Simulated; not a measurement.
## Single-point calculation of Rb2LuH2

- system: Rb2LuH2 (5 atoms in the cell)
- method: DFT PBE, scalar-relativistic, plane waves, PAW, no spin polarisation

The structure was made by a generator, so it may or may not be a known phase. Figures and captions count atoms from 1; the log counts them from 0 in places.

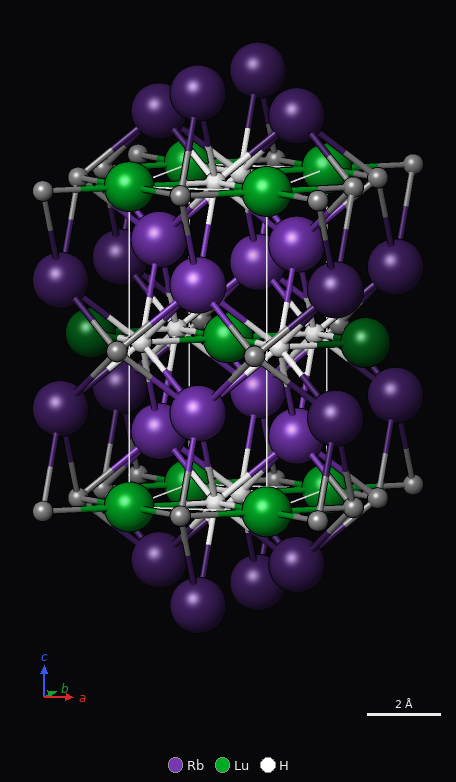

**Figure 1.** The structure (ball-and-stick view of the cell 2 times as large as that of the calculation, set on its symmetry axes, seen slightly off an axis; neighbours outside the cell are drawn fainter).

Input file:
```yaml
crystal:
  lattice:
    - [-1.99181945, 2.86811266, 4.46983643]
    - [1.99181945, -2.86811266, 4.46983643]
    - [1.99181945, 2.86811266, -4.46983643]
  atoms:
    - { symbol: Rb, position: [0.70064329, 0.20064329, 0.5] }
    - { symbol: Rb, position: [0.29935671, 0.79935671, 0.5] }
    - { symbol: Lu, position: [0.0, 0.0, 0.0] }
    - { symbol: H, position: [0.70540571, 0.5, 0.20540571] }
    - { symbol: H, position: [0.29459429, 0.5, 0.79459429] }
basis:
  ecutwfc: 420
kpoints:
  mp_grid: { grid: [6, 6, 6] }
hamiltonian:
  xc: pbe
scf:
  occupations: { method: gaussian, width: 0.1 }
  lower_state_search: "off"
output:
  forces: true
  stress: true
  eigenvalues: true
```

Hardware: 1 thread of Arm Neoverse V2, 24 GiB of memory available, shared host.

Launch command:
```bash
dft run input.yaml --threads 1 --pin off --max-ram 2560MiB --backend cpu --events-out ev --progress --plain --runs-dir out
```

What the program printed:
```
Engine: dft, aarch64-unknown-linux-gnu
Pseudopotentials: kind: paw
Pseudopotential: Rb, paw, valence charge 9, recommended cutoff 420 eV (normal), Rb.paw
Pseudopotential: Lu, paw, valence charge 25, recommended cutoff 420 eV (normal), Lu.paw
Pseudopotential: H, paw, valence charge 1, recommended cutoff 420 eV (normal), H.paw
Functional definition: PBE
  parameter kappa = 0.804
  parameter beta = 0.06672455060314922
  exchange = pbe_x(kappa = kappa, mu = beta*pi^2/3)
  correlation = pbe_c(beta = beta)
Crystal: 5 atoms, lattice volume = 102.140 Å³
Basis set: ecut = 420 eV, 2009 PW (Γ), exchange–correlation on 80×80×80 points (8 copies of the dense FFT grid, shifted against one another)
Bands: 28, of which v1, the nominal top of the filled ones, is band 23 counted from 1 (22 counted from 0)
Symmetry: 8 space group operations
Space group: Immm (ITA 71), of the structure as read, at distance tolerance 4.7e-5 Å
k-points: 46 of 216
Non-local potential: Rb, projectors of the file, l = 0: 3, l = 1: 2, l = 2: 2
Non-local potential: Lu, projectors of the file, l = 0: 3, l = 1: 2, l = 2: 2, l = 3: 3
Non-local potential: H, projectors of the file, l = 0: 2, l = 1: 1
PAW form: soft (Blöchl's): semilocal exchange-correlation on the pseudo side does not see the compensation charge
PAW one-centre angular grid: Rb, 110 points (default); XC on 64 Gauss nodes
PAW one-centre angular grid: Lu, 590 points (default); XC on 64 Gauss nodes
PAW one-centre angular grid: H, 110 points (default); XC on 64 Gauss nodes
Initial density: superposition of atomic densities (neutral atoms: chi_scale 0, normalization atom), corrected by the library's trained network
Initial wavefunctions: pseudopotential atomic-orbital guess
Functional: x = pbe(κ = 0.804, μ = 0.2195149727645171), c = pbe(β = 0.06672455060314922)
SCF iter   1: F=—  HF=-21295.492550 eV  |F-HF|=—  |Δ(HF+E_count)|=         —  Δρ=3.73e-3  dr2=1.35e-2  ethr=1.77e-3  ⟨swp⟩=7.0  Hψ=6067  notcnv=0
preconditioner: auto → Kerker (q_TF=auto, 2.380 Å⁻¹)  [metal: Δε(μ)=0.007 eV  Ē_g=9.241 eV  σ=0.100 eV  W_gap=0.04  n_scr=28 (ndim 8)  ℏωp=21.1 eV  f_vac=0.000  D(μ)=3.68/eV (n_scr^D=28)]
SCF iter   2: F=—  HF=-21295.493565 eV  |F-HF|=—  |Δ(HF+E_count)|=   1.01e-3  Δρ=2.42e-3  dr2=6.90e-3  ethr=3.01e-5  ⟨swp⟩=2.5  Hψ=2459  notcnv=0
SCF iter   3: F=—  HF=-21295.494778 eV  |F-HF|=—  |Δ(HF+E_count)|=   1.21e-3  Δρ=9.77e-4  dr2=9.41e-4  ethr=1.53e-5  ⟨swp⟩=2.0  Hψ=2302  notcnv=0  defer=2
SCF iter   4: F=—  HF=-21295.493957 eV  |F-HF|=—  |Δ(HF+E_count)|=   8.21e-4  Δρ=4.25e-4  dr2=2.29e-4  ethr=2.09e-6  ⟨swp⟩=2.7  Hψ=2389  notcnv=0
SCF iter   5: F=—  HF=-21295.493968 eV  |F-HF|=—  |Δ(HF+E_count)|=   1.12e-5  Δρ=1.63e-4  dr2=4.11e-5  ethr=5.09e-7  ⟨swp⟩=1.7  Hψ=1802  notcnv=0  defer=1
SCF iter   6: F=—  HF=-21295.493972 eV  |F-HF|=—  |Δ(HF+E_count)|=   4.01e-6  Δρ=4.55e-5  dr2=2.62e-6  ethr=9.14e-8  ⟨swp⟩=2.2  Hψ=2040  notcnv=0  defer=1
SCF iter   7: F=—  HF=-21295.493973 eV  |F-HF|=—  |Δ(HF+E_count)|=   9.17e-7  Δρ=1.23e-5  dr2=1.97e-7  ethr=5.81e-9  ⟨swp⟩=2.3  Hψ=2174  notcnv=0  defer=1
SCF iter   8: F=-21295.493973 eV  HF=-21295.493973 eV  |F-HF|=2.40e-8  |Δ(HF+E_count)|=   9.41e-8  Δρ=3.65e-6  dr2=2.60e-8  ethr=2.22e-10  ⟨swp⟩=9.2  Hψ=7409  notcnv=0
SCF 1 converged in 8 iterations: F = -21295.493973 eV  dr2 = 2.60e-8
  greatest PAW one-centre occupation: 0.998 electrons in one spin orbital (limit 2), on the Lu atom at site 2 (counted from 0), in its partial waves of l = 0
```

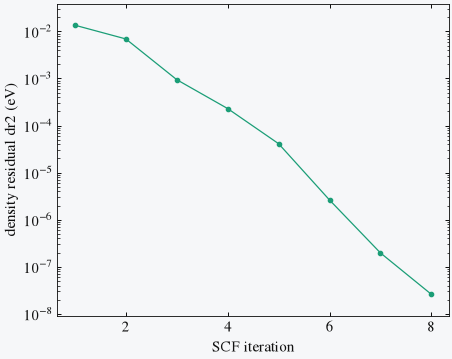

**Figure 2.** Convergence of the self-consistent field: density residual dr2 against the SCF iteration. The residual falls at every step.

```
SCF converged after 8 iterations
Free energy (F): -21295.493973 eV
Harris-Foulkes:  -21295.493973 eV  (|F-HF|=2.40e-8)
Internal energy: -21295.475574 eV  (E = F + TS)
E sigma→0 (E₀):  -21295.484773 eV
Entropy (-TS):   -0.018399 eV (-3.680 meV/atom)
Fermi energy:    9.735731 eV
--- Per-component energies (eV) ---
  E_band       = -216.495747
  E_kinetic    = 832.286389
  E_local      = -9094.341061  (includes V_loc(G=0)·N_el)
  E_nonlocal   = 930.163278
  E_hartree    = 3698.258807
  E_xc         = -497.947686
  E_vxc        = -556.483175  (∫ρ·V_xc dr)
  E_paw        = -12612.549692  (= ΣΔE_a)
  E_vpaw       = 275.367460  (= ΣTr[D̂ρ^β])
  E_aug_tail   = -0.002067  (compensation charges beyond the density's cutoff)
  E_ewald      = -4551.343541
  E_smearing   = -0.018399  (= −TS)
  E_closure    = -0.000000  (closes the sum)
  Σ components = -21295.493973   (vs F -21295.493973, Δ=0.00e0)
--- Forces (eV/Å), atoms counted from 1 ---
  atom   1  Rb    -0.00000000     0.00000000    -0.44738556
  atom   2  Rb     0.00000000     0.00000000     0.44738556
  atom   3  Lu     0.00000000     0.00000000     0.00000000
  atom   4  H      0.00000000     1.09978364    -0.00000000
  atom   5  H     -0.00000000    -1.09978364     0.00000000
  max |Σ_I F_I| component: 2.22e-16 eV/Å
--- Stress (GPa, compression-positive) ---
        1.303381      -0.000000      -0.000000
       -0.000000       8.847514       0.000000
       -0.000000       0.000000      12.762401
  P = ⅓ Tr σ = 7.6378 GPa (76.378 kbar)
--- Band table (eV; the first three rows and the last of 46) ---
  k-point 0: bands = ["-47.7636", "-18.7022", "-18.5325", "-18.5080", "-18.4035", "-18.3698", "-3.4440", "-3.1267", "-2.7019", "-2.6954", "-2.3443", "-2.3152", "3.4595", "3.4608", "3.4944", "3.4956", "3.5031", "3.5212", "3.5431", "3.5853", "6.5596", "8.9344", "10.3647", "10.7873", "10.9568", "11.1236", "11.5834", "11.6094"]
  k-point 1: bands = ["-47.7633", "-18.7078", "-18.5131", "-18.5075", "-18.4052", "-18.3791", "-3.3253", "-3.1435", "-2.7963", "-2.6377", "-2.6115", "-2.3644", "3.4603", "3.4606", "3.4918", "3.4934", "3.5078", "3.5244", "3.5384", "4.1031", "6.1909", "8.9485", "10.5555", "10.7642", "11.1368", "11.2032", "11.3922", "11.5579"]
  k-point 2: bands = ["-47.7627", "-18.7146", "-18.5255", "-18.4889", "-18.3952", "-18.3802", "-3.3044", "-3.2809", "-3.0481", "-2.7209", "-2.4757", "-2.4310", "3.4602", "3.4624", "3.4859", "3.4915", "3.5210", "3.5307", "3.5308", "5.0767", "5.7923", "8.9701", "9.9268", "10.5848", "10.7966", "11.4353", "11.9540", "12.3387"]
  k-point 45: bands = ["-47.7636", "-18.7894", "-18.5338", "-18.5193", "-18.4040", "-18.2615", "-3.4962", "-3.4134", "-2.7437", "-2.5718", "-2.2792", "-2.2612", "3.4604", "3.4634", "3.4916", "3.4926", "3.5032", "3.5220", "3.5471", "4.7960", "7.2003", "8.2290", "9.0010", "9.5271", "10.1718", "11.2135", "11.5584", "12.4174"]
```

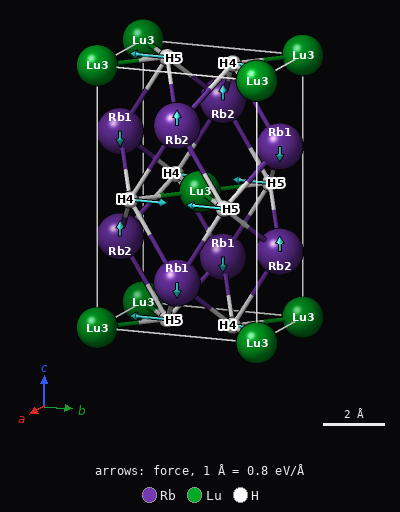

**Figure 3.** Forces on the atoms as teal arrows (ball-and-stick view of the cell 2 times as large as that of the calculation, set on its symmetry axes, seen slightly off an axis; atoms are numbered from 1 in the order of the input). The largest act on H4, H5 (1.10 eV/Å); Rb1, Rb2 (0.45 eV/Å). The geometry is not a stationary point of this energy.

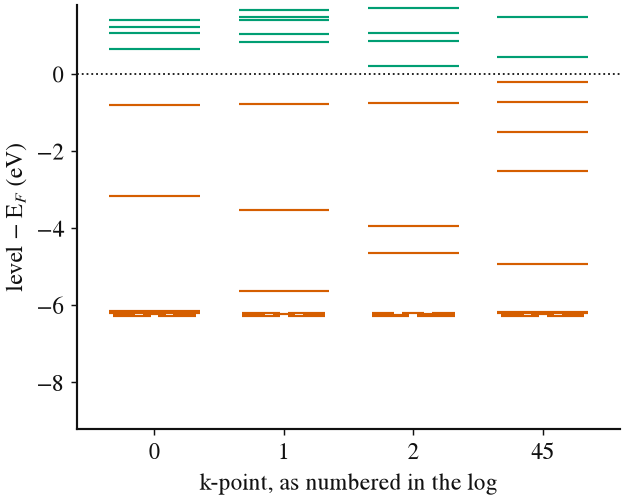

**Figure 4.** Kohn–Sham levels near the Fermi level (dotted) at the few k-points that the log prints; levels within 0.02 eV of each other stand side by side. The system is metallic on the full mesh.

Summary:

```csv
quantity,value
outcome,converged
space group (tolerance 0.01 Å),Immm (71)
electrons treated,45
free energy,−21295.4940 eV
Fermi energy,9.736 eV
gap on the k-point mesh,none (metallic)
pressure,7.64 GPa
largest force (length of the vector),1.100 eV/Å
wall time,6.4 s
peak memory,0.42 GiB
```
